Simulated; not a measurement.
# AlP (F-43m) under uniaxial strain along [001], part 2 of 3

Aim: how do the optical modes of AlP (F-43m) shift and split under this strain?

DFT PBE, scalar-relativistic, plane waves, PAW; PAW set soft_1.

So far. Step 3 (Tight relaxation): The forces vanish by symmetry and the pressure is 0.006 GPa, within the tolerances set. The cell now holds 20.88 Å³/atom.

The database entry behind the starting cell differs from later determinations by our own check (0.1 to 0.3 % short, probably kX units), so it need not match the best structure at ambient conditions.

## 4. Zone-centre response at rest

The modes at rest are the reference of the series, and the response to a field gives the dielectric tensor and the Born charges.

Input file input.yaml:

```yaml
crystal:
  lattice:
    - [0.0, 2.7535785374, 2.7535785374]
    - [2.7535785374, 0.0, 2.7535785374]
    - [2.7535785374, 2.7535785374, 0.0]
  atoms:
    - { symbol: Al, position: [0.0, 0.0, 0.0] }
    - { symbol: P, position: [0.75, 0.75, 0.75] }
kpoints:
  mp_grid: { grid: [12, 12, 12] }
hamiltonian:
  xc: pbe
  pseudopotentials: { kind: paw, paw: { folder: soft_1 } }
scf:
  occupations: { method: fixed }
output:
  eigenvalues: true
phonons:
  method: dfpt
  dielectric: true
  rigid_motions: translations
```

Run with:

```sh
dft run input.yaml --threads 4 --pin off --max-ram 10240MiB --backend cpu --events-out ev --progress --plain --runs-dir out
```

Numbers of over 12 decimals in the logs are rounded to 6 here.

The program printed:

```text
[...]
Crystal: 2 atoms, lattice volume = 41.756 Å³
Basis set: ecut = 420 eV, 869 PW (Γ), exchange–correlation on 54×54×54 points (8 copies of the dense FFT grid, shifted against one another)
Bands: 8, of which v1, the nominal top of the filled ones, is band 4 counted from 1 (3 counted from 0)
Symmetry: 24 space group operations
k-points: 280 of 1728 (irreducible under 4 space group operations, time reversal used)
[...]
SCF iter   1: F=—  HF=-1294.710626 eV  |F-HF|=—  |Δ(HF+E_count)|=         —  Δρ=4.35e-2  dr2=1.04e0  ethr=3.10e-3  ⟨swp⟩=5.4  Hψ=16572  notcnv=0  defer=529
[...]
SCF iter   8: F=-1294.445861 eV  HF=-1294.445861 eV  |F-HF|=2.27e-13  |Δ(HF+E_count)|=  9.50e-11  Δρ=1.62e-7  dr2=7.35e-12  ethr=1.25e-12  ⟨swp⟩=10.5  Hψ=18977  notcnv=0
SCF 1 converged in 8 iterations: F = -1294.445861 eV  dr2 = 7.35e-12
[...]
NSCF: frozen V_eff on 1 k-points
DFPT response loops at Γ: preconditioner auto → none (the input reference at scf.mixing.eps_inf says where Resta's filter doesn't serve); β = 0.50; Broyden in place of MSR1
── the response to a field inside a basis, on 12×12×12 k-points: an SCF that follows is theirs, and a resumed run solves both again ──
Bands: 5, of which v1, the nominal top of the filled ones, is band 4 counted from 1 (3 counted from 0)
k-points: 182 of 1728 (irreducible under 6 space group operations, time reversal used)
[...]
Eigensolver: Dense (182 Hₖ)
SCF iter   1: F=—  HF=-1294.445346 eV  |F-HF|=—  |Δ(HF+E_count)|=         —  Δρ=2.12e-5  dr2=4.49e-8  ethr=1.00e-1
[...]
SCF iter   2: F=-1294.445347 eV  HF=-1294.445346 eV  |F-HF|=1.01e-7  |Δ(HF+E_count)|=   2.91e-7  Δρ=1.09e-5  dr2=1.17e-8  ethr=5.61e-10
SCF 1 converged in 2 iterations: F = -1294.445347 eV  dr2 = 1.17e-8
[...]
SCF converged after 8 iterations
Free energy (F): -1294.445861 eV
[...]
Internal energy: -1294.445861 eV  (E = F + TS)
E sigma→0 (E₀):  -1294.445861 eV
Fermi energy:    4.786908 eV
[...]
--- Band table (eV; the first three rows and the last of 280) ---
[...]
--- Phonons (Γ-DFPT): 2 representative perturbations + reference, on 280 of 1728 k-points (Σ response iterations 6) ---
  k mesh reduced under 4 symmetry operations, with k and −k counted as one. Each operation leaves every solved perturbation unchanged. A smaller set is not considered because the run solves the response to a homogeneous field
  ASR residual: 3.167e-5 → 0.000e0 eV/Å²; symmetrization residual: 5.355e-7 eV/Å²
  ASR residual per site (eV/Å²): 1.56e-5 3.17e-5
  Γ frequencies (cm⁻¹): 0.00 0.00 0.00 426.46 426.46 426.46
  ε∞ (high-frequency dielectric tensor):
        8.119307     0.000000     0.000000
        0.000000     8.119307     0.000000
        0.000000     0.000000     8.119307
  ε⁰ (static dielectric tensor: ions relaxed, cell fixed):
       10.383145     0.000000     0.000000
        0.000000    10.383145    -0.000000
        0.000000    -0.000000    10.383145
  ε⁰ − ε∞ (ionic part):
        2.263838     0.000000    -0.000000
        0.000000     2.263838    -0.000000
       -0.000000    -0.000000     2.263838
  softest optical mode at Γ: 426.46 cm⁻¹; the repairs (sum rule, projections) moved no ω² at Γ by more than (0.56 cm⁻¹)²
  Born effective charges Z* (e; rows j = field, columns β = displacement):
    site 0:
         2.24459    0.00000   -0.00000
         0.00000    2.24459    0.00000
        -0.00000    0.00000    2.24459
    site 1:
        -2.24459   -0.00000    0.00000
        -0.00000   -2.24459   -0.00000
         0.00000   -0.00000   -2.24459
  Z* charge neutrality: 1.763e-5 e pre-enforcement
  solved inside a basis spanned on kpoints, on 12×12×12 k-points, its susceptibility summed on 16×16×16: ε∞ is read to err by 2.2e-2, Z* by 7.2e-3 e (field_mesh: kpoints solves on kpoints); Z* is corrected for what the basis lacks
  optical modes at Γ without the LO–TO term, one row a degenerate level:
      ω (cm⁻¹)  modes    IR ((D/Å)²/amu)
        426.46      3            24.1819
  optical modes at Γ + LO–TO along q̂ = [1.0000, 0.0000, 0.0000]:
      ω (cm⁻¹)  modes    IR ((D/Å)²/amu)
        426.46      2            16.1213
        482.26      1             8.0606
  optical modes at Γ + LO–TO along q̂ = [0.0000, 1.0000, 0.0000]:
      ω (cm⁻¹)  modes    IR ((D/Å)²/amu)
        426.46      2            16.1213
        482.26      1             8.0606
  optical modes at Γ + LO–TO along q̂ = [0.0000, 0.0000, 1.0000]:
      ω (cm⁻¹)  modes    IR ((D/Å)²/amu)
        426.46      2            16.1213
        482.26      1             8.0606
```

Wall time 14 s (4 threads of Arm Neoverse V2, shared host); peak memory 0.58 GiB; 50 s of CPU time.

This step gave:

```yaml
sum_rule_residual_before_enforcement: 3.17e-5 eV/Å²
miss_of_the_charge_sum_rule: 1.76e-5 e
estimated_error_of_the_dielectric_tensor: 0.02183
estimated_error_of_the_born_charges: 0.007236 e
point_group: -43m
highest_optical_mode_at_the_zone_centre_no_lo_to_term: 426.5 cm⁻¹
lowest_optical_zone_centre_mode: 426.5 cm⁻¹
mean_high_frequency_dielectric_constant: 8.119
largest_born_charge_third_of_the_trace: 2.245 e
mean_static_dielectric_constant: 10.38
top_of_the_zone_centre_spectrum_with_the_field: 482.3 cm⁻¹
```

Without the LO-TO term. Patterns of degenerate modes are one choice out of their space. Modes at Γ, with each element's share of the kinetic energy:

```
mode  frequency (cm⁻¹)  symmetry  Al %  P %
   1               0.0  acoustic    47   53
   2               0.0  acoustic    47   53
   3               0.0  acoustic    47   53
   4             426.5        T2    53   47
   5             426.5        T2    53   47
   6             426.5        T2    53   47
```

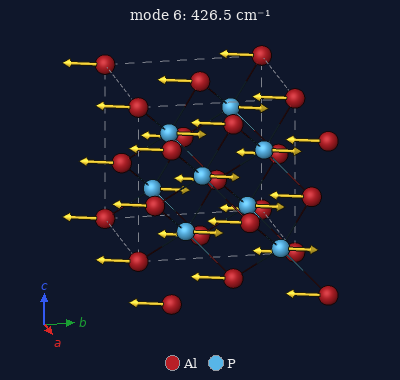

Displacement patterns of mode 6 at Γ; arrows are exaggerated. Bonds to atoms that aren't drawn are left out. 2×1×1 conventional cells are drawn. Some periodic images of atoms are drawn too.

Optical modes at the zone centre, without and with the macroscopic field of the longitudinal modes; each column is sorted by frequency, so a row need not hold one and the same mode. Modes with and without the field, by row:

```csv
rank among optical modes,no field (cm⁻¹),"q along (1, 0, 0) (cm⁻¹)"
1,426.5,426.5
2,426.5,426.5
3,426.5,482.3
```

Born charge (rows field, columns displacement) (e), principal values of the symmetric part by kind of site:

| atom | atoms with these values | low | middle | high | mean |
| --- | --- | --- | --- | --- | --- |
| Al1 | 1 | 2.24 | 2.24 | 2.24 | 2.24 |
| P2 | 1 | -2.24 | -2.24 | -2.24 | -2.24 |

In full for P2:

```
-2.24  0.00  0.00
 0.00 -2.24  0.00
 0.00  0.00 -2.24
```

High-frequency dielectric tensor:

```
8.12 0.00 0.00
0.00 8.12 0.00
0.00 0.00 8.12
```

Static dielectric tensor (ions relaxed, fixed cell):

```
10.38  0.00  0.00
 0.00 10.38  0.00
 0.00  0.00 10.38
```

Transverse modes. Infrared lines, with heights relative to the strongest:

```csv
position (cm⁻¹),label,relative intensity
426,T2,100
```

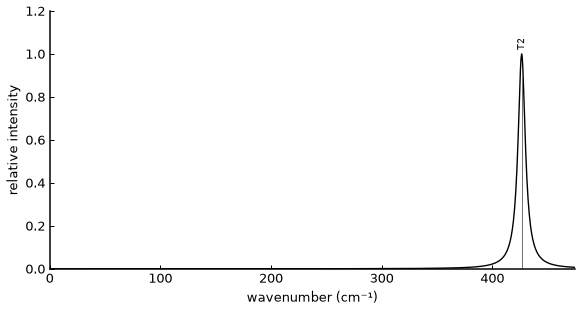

The infrared spectrum, broadened with Lorentzians of width 8 cm⁻¹; bars mark the lines.

Before it was imposed, the acoustic sum rule was missed by 3.2e-5 eV/Å² and the charge sum rule by 1.8e-5 e. Small misses are needed for a sound result but don't prove that mesh and cutoff are converged. The lowest optical mode is real, 426 cm⁻¹.

## 5. A member of the series: uniaxial strain of +4 % along [001]

The cell takes a uniaxial strain of +4 % along [001]. The strained length and the angles are held, while the rest of the cell and the atoms relax.

input.yaml, the sections that differ from step 4:

```yaml
crystal:
  lattice:
    - [0.0, 2.7277463738, 2.863721679]
    - [2.7277463738, 0.0, 2.863721679]
    - [2.7277463738, 2.7277463738, 0.0]
  atoms:
    - { symbol: Al, position: [0.0, 0.0, 0.0] }
    - { symbol: P, position: [0.75, 0.75, 0.75] }
  conventional_axes: [[-1, 1, 1], [1, -1, 1], [1, 1, -1]]
output:
  forces: true
  stress: true
  eigenvalues: true
relax:
  adjacent_minimum: "off"
  f_tol: 0.001
  max_steps: 60
  cell: { stress_tol: 0.01, fix: [c, angles] }
# kpoints, hamiltonian, scf: as in step 4
# phonons: removed
```

The program printed:

```text
[...]
Crystal: 2 atoms, lattice volume = 42.616 Å³
Basis set: ecut = 420 eV, 853 PW (Γ), exchange–correlation on 54×54×54 points (8 copies of the dense FFT grid, shifted against one another)
Bands: 8, of which v1, the nominal top of the filled ones, is band 4 counted from 1 (3 counted from 0)
Symmetry: 8 space group operations
[...]
k-points: 163 of 1728 (time reversal used)
[...]
P = ⅓ Tr σ = -1.2352 GPa (-12.352 kbar)
--- Band table (eV; the first three rows and the last of 163) ---
[...]
--- Relaxed structure (3 steps of the walk, 3 accepted, 1 SCFs on fresh bases) ---
[...]
cell:  # Å, volume = 42.3630 Å³
    - [0, 2.719651, 2.863721679]
    - [2.719651, 0, 2.863721679]
    - [2.719651, 2.719651, 0]
  atoms:
    - { symbol: Al, position: [0, 0, 0] }
    - { symbol: P, position: [0.75, 0.75, 0.750000] }
[key lines of the parts left out:]
SCF converged after 5 iterations
Free energy (F): -1294.427364 eV
Fermi energy:    4.746069 eV
```

The job ended after 5.4 s (4 threads; peak memory 0.4 GiB; 21 s of CPU time).

The steps of the relaxation:

```csv
step,energy less that of the first step (eV),largest force component (eV/Å),pressure (GPa),volume (Å³)
1,0.0000,0.0000,-1.68,42.62
2,-0.0004,0.0000,-1.32,42.41
3,-0.0004,0.0000,-1.23,42.36
4*,-0.0004,0.0000,-1.24,42.36
```

Relaxation steps marked * repeat the geometry before them on a plane-wave basis chosen anew for their cell, so energy and pressure can jump there.

Forces are held to the 8 operations that the run works with; a distortion that breaks them can't arise in this run.

```csv
"conventional cell, symmetrised",before,after,change
a (Å),3.858,3.846,-0.3 %
b (Å),3.858,3.846,-0.3 %
c (Å),5.727,5.727,+0.0 %
volume (Å³/atom),21.31,21.18,-0.6 %
```

Final coordinates:

```xyz
2
Lattice="0.0000 2.7197 2.8637 2.7197 0.0000 2.8637 2.7197 2.7197 0.0000" Properties=species:S:1:pos:R:3 pbc="T T T"
Al    0.0000    0.0000    0.0000
P     4.0795    4.0795    4.2956
```

Numbers from this step:

```
pressure          : -1.235 GPa
gap on the k-mesh : 1.487 eV
volume per atom   : 21.18 Å³
```

The forces vanish by symmetry.

## 6. Zone-centre modes of the member: uniaxial strain of +4 % along [001]

The zone-centre modes follow for uniaxial strain of +4 % along [001], with the response to a field.

input.yaml, the sections that differ from step 5:

```yaml
crystal:
  lattice:
    - [0.0, 2.7196508148, 2.863721679]
    - [2.7196508148, 0.0, 2.863721679]
    - [2.7196508148, 2.7196508148, 0.0]
  atoms:
    - { symbol: Al, position: [0.0, 0.0, 0.0] }
    - { symbol: P, position: [0.75, 0.75, 0.75] }
output:
  eigenvalues: true
phonons:
  method: dfpt
  dielectric: true
  rigid_motions: translations
# kpoints, hamiltonian, scf: as in step 5
# relax: removed
```

The program printed:

```text
[...]
Crystal: 2 atoms, lattice volume = 42.363 Å³
Basis set: ecut = 420 eV, 837 PW (Γ), exchange–correlation on 54×54×54 points (8 copies of the dense FFT grid, shifted against one another)
Bands: 8, of which v1, the nominal top of the filled ones, is band 4 counted from 1 (3 counted from 0)
Symmetry: 8 space group operations
k-points: 868 of 1728 (irreducible under 1 space group operation, time reversal used)
[...]
SCF iter   1: F=—  HF=-1294.686573 eV  |F-HF|=—  |Δ(HF+E_count)|=         —  Δρ=4.28e-2  dr2=1.03e0  ethr=3.10e-3  ⟨swp⟩=5.4  Hψ=51315  notcnv=0  defer=1708
[...]
SCF iter   8: F=-1294.427364 eV  HF=-1294.427364 eV  |F-HF|=1.14e-12  |Δ(HF+E_count)|=  1.23e-10  Δρ=1.54e-7  dr2=6.94e-12  ethr=1.25e-12  ⟨swp⟩=10.1  Hψ=58927  notcnv=0
SCF 1 converged in 8 iterations: F = -1294.427364 eV  dr2 = 6.94e-12
[...]
Bands: 5, of which v1, the nominal top of the filled ones, is band 4 counted from 1 (3 counted from 0)
k-points: 468 of 1728 (irreducible under 2 space group operations, time reversal used)
[...]
Eigensolver: Dense (468 Hₖ)
SCF iter   1: F=—  HF=-1294.426919 eV  |F-HF|=—  |Δ(HF+E_count)|=         —  Δρ=2.26e-5  dr2=4.20e-8  ethr=1.00e-1
[...]
SCF iter   2: F=-1294.426919 eV  HF=-1294.426919 eV  |F-HF|=1.09e-7  |Δ(HF+E_count)|=   3.15e-7  Δρ=1.15e-5  dr2=1.08e-8  ethr=5.25e-10
SCF 1 converged in 2 iterations: F = -1294.426919 eV  dr2 = 1.08e-8
[...]
SCF converged after 8 iterations
Free energy (F): -1294.427364 eV
[...]
Internal energy: -1294.427364 eV  (E = F + TS)
E sigma→0 (E₀):  -1294.427364 eV
Fermi energy:    4.746069 eV
[...]
--- Band table (eV; the first three rows and the last of 868) ---
[...]
k mesh reduced under 1 symmetry operation, with k and −k counted as one. Each operation leaves every solved perturbation unchanged. A smaller set is not considered because the run solves the response to a homogeneous field
  ASR residual: 6.913e-5 → 0.000e0 eV/Å²; symmetrization residual: 1.290e-6 eV/Å²
  ASR residual per site (eV/Å²): 1.72e-5 6.91e-5
  Γ frequencies (cm⁻¹): 0.00 0.00 0.00 415.68 415.68 420.86
  ε∞ (high-frequency dielectric tensor):
        8.099067    -0.000000    -0.000000
       -0.000000     8.099067     0.000000
       -0.000000     0.000000     8.397480
  ε⁰ (static dielectric tensor: ions relaxed, cell fixed):
       10.344849    -0.000000    -0.000000
       -0.000000    10.344849    -0.000000
       -0.000000    -0.000000    11.012227
  ε⁰ − ε∞ (ionic part):
        2.245782    -0.000000    -0.000000
       -0.000000     2.245782    -0.000000
       -0.000000    -0.000000     2.614747
[...]
Born effective charges Z* (e; rows j = field, columns β = displacement):
    site 0:
         2.19486   -0.00000   -0.00000
        -0.00000    2.19486    0.00000
        -0.00000   -0.00000    2.39785
    site 1:
        -2.19486    0.00000    0.00000
         0.00000   -2.19486   -0.00000
         0.00000    0.00000   -2.39785
  Z* charge neutrality: 6.682e-4 e pre-enforcement
[...]
optical modes at Γ without the LO–TO term, one row a degenerate level:
      ω (cm⁻¹)  modes    IR ((D/Å)²/amu)
        415.68      2            15.4148
        420.86      1             9.1990
  optical modes at Γ + LO–TO along q̂ = [1.0000, 0.0000, 0.0000]:
      ω (cm⁻¹)  modes    IR ((D/Å)²/amu)
        415.68      1             7.7074
        420.86      1             9.1990
        469.79      1             7.7074
  optical modes at Γ + LO–TO along q̂ = [0.0000, 1.0000, 0.0000]:
      ω (cm⁻¹)  modes    IR ((D/Å)²/amu)
        415.68      1             7.7074
        420.86      1             9.1990
        469.79      1             7.7074
  optical modes at Γ + LO–TO along q̂ = [0.0000, 0.0000, 1.0000]:
      ω (cm⁻¹)  modes    IR ((D/Å)²/amu)
        415.68      2            15.4148
        481.95      1             9.1990
```

Run time: 46 s. Hardware: 4 threads; peak memory 1.2 GiB; 2.9 min of CPU time.

This step gave:

* sum-rule residual before enforcement: 6.91e-5 eV/Å²
* miss of the charge sum rule: 6.68e-4 e
* estimated error of the dielectric tensor: 0.02252
* estimated error of the Born charges: 0.008470 e
* point group: -42m
* highest optical mode at the zone centre (no LO-TO term): 420.9 cm⁻¹
* lowest optical zone-centre mode: 415.7 cm⁻¹
* mean high-frequency dielectric constant: 8.199
* largest Born charge (third of the trace): 2.263 e
* mean static dielectric constant: 10.57
* top of the zone-centre spectrum with the field: 481.9 cm⁻¹

Without the LO-TO term. Patterns of degenerate modes are one choice out of their space. The modes at Γ (shares of kinetic energy by element, %):

```csv
mode,frequency (cm⁻¹),symmetry,Al %,P %
1,0.0,acoustic,47,53
2,0.0,acoustic,47,53
3,0.0,acoustic,47,53
4,415.7,E,53,47
5,415.7,E,53,47
6,420.9,B2,53,47
```

Transverse modes. Infrared lines, with heights relative to the strongest:

| position (cm⁻¹) | label | relative intensity |
| --- | --- | --- |
| 416 | E | 100 |
| 421 | B2 | 60 |

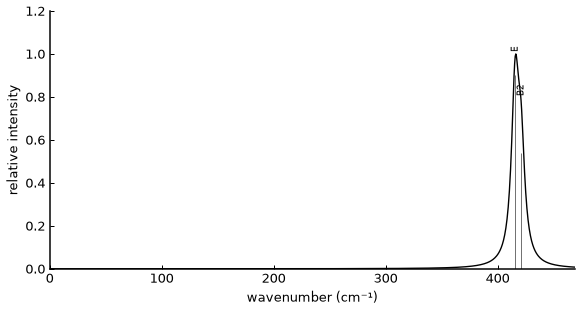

The infrared spectrum, broadened with Lorentzians of width 8 cm⁻¹; bars mark the lines.

Without the LO-TO term the lowest optical mode is real, 416 cm⁻¹, and the highest lies at 420.9 cm⁻¹.

## 7. A member of the series: uniaxial strain of -4 % along [001]

The cell takes a uniaxial strain of -4 % along [001]. The strained length and the angles are held, while the rest of the cell and the atoms relax.

input.yaml, the sections that differ from step 6:

```yaml
crystal:
  lattice:
    - [0.0, 2.7817846639, 2.6434353958]
    - [2.7817846639, 0.0, 2.6434353958]
    - [2.7817846639, 2.7817846639, 0.0]
  atoms:
    - { symbol: Al, position: [0.0, 0.0, 0.0] }
    - { symbol: P, position: [0.75, 0.75, 0.75] }
  conventional_axes: [[-1, 1, 1], [1, -1, 1], [1, 1, -1]]
output:
  forces: true
  stress: true
  eigenvalues: true
relax:
  adjacent_minimum: "off"
  f_tol: 0.001
  max_steps: 60
  cell: { stress_tol: 0.01, fix: [c, angles] }
# kpoints, hamiltonian, scf: as in step 6
# phonons: removed
```

The program printed:

```text
[...]
Crystal: 2 atoms, lattice volume = 40.912 Å³
Basis set: ecut = 420 eV, 821 PW (Γ), exchange–correlation on 54×54×54 points (8 copies of the dense FFT grid, shifted against one another)
Bands: 8, of which v1, the nominal top of the filled ones, is band 4 counted from 1 (3 counted from 0)
Symmetry: 8 space group operations
[...]
k-points: 163 of 1728 (time reversal used)
[...]
P = ⅓ Tr σ = 1.0311 GPa (10.311 kbar)
--- Band table (eV; the first three rows and the last of 163) ---
[...]
--- Relaxed structure (3 steps of the walk, 3 accepted, 1 SCFs on fresh bases) ---
[...]
cell:  # Å, volume = 41.2016 Å³
    - [0, 2.791628, 2.6434353958]
    - [2.791628, 0, 2.6434353958]
    - [2.791628, 2.791628, 0]
  atoms:
    - { symbol: Al, position: [0, 0, 0] }
    - { symbol: P, position: [0.75, 0.75, 0.75] }
[key lines of the parts left out:]
SCF converged after 5 iterations
Free energy (F): -1294.428891 eV
Fermi energy:    5.076352 eV
```

The job ended after 5.2 s (4 threads; peak memory 0.4 GiB).

Step by step:

| step | energy less that of the first step (eV) | largest force component (eV/Å) | pressure (GPa) | volume (Å³) |
| --- | --- | --- | --- | --- |
| 1 | 0.0000 | 0.0000 | 1.67 | 40.91 |
| 2 | -0.0006 | 0.0000 | 1.19 | 41.13 |
| 3 | -0.0006 | 0.0000 | 1.03 | 41.20 |
| 4* | -0.0006 | 0.0000 | 1.03 | 41.20 |

Relaxation steps marked * repeat the geometry before them on a plane-wave basis chosen anew for their cell, so energy and pressure can jump there.

The run keeps the 8 symmetry operations that it works with, so distortions that break them were not tested.

```
conventional cell, symmetrised  before  after  change
                         a (Å)   3.934  3.948  +0.4 %
                         b (Å)   3.934  3.948  +0.4 %
                         c (Å)   5.287  5.287  -0.0 %
              volume (Å³/atom)   20.46  20.60  +0.7 %
```

The relaxed structure:

```xyz
2
Lattice="0.0000 2.7916 2.6434 2.7916 0.0000 2.6434 2.7916 2.7916 0.0000" Properties=species:S:1:pos:R:3 pbc="T T T"
Al    0.0000    0.0000    0.0000
P     4.1874    4.1874    3.9652
```

This step gave:

| Quantity | Value |
| --- | --- |
| pressure | 1.031 GPa |
| gap on the k-mesh | 1.273 eV |
| volume per atom | 20.60 Å³ |

The forces vanish by symmetry.

The cell grew by 0.7 % in volume.

(Part 2 of 3 ends here.)

[Logs are printed without paths, hosts, clocks, repeated set-up lines and the standing remarks that a program may print on its own settings, such as how far it seeks lower states.]

[Hosts, paths, dates, database ids (printed as entryN), source tags and the programs' standing remarks are cut or masked in the printed files.]
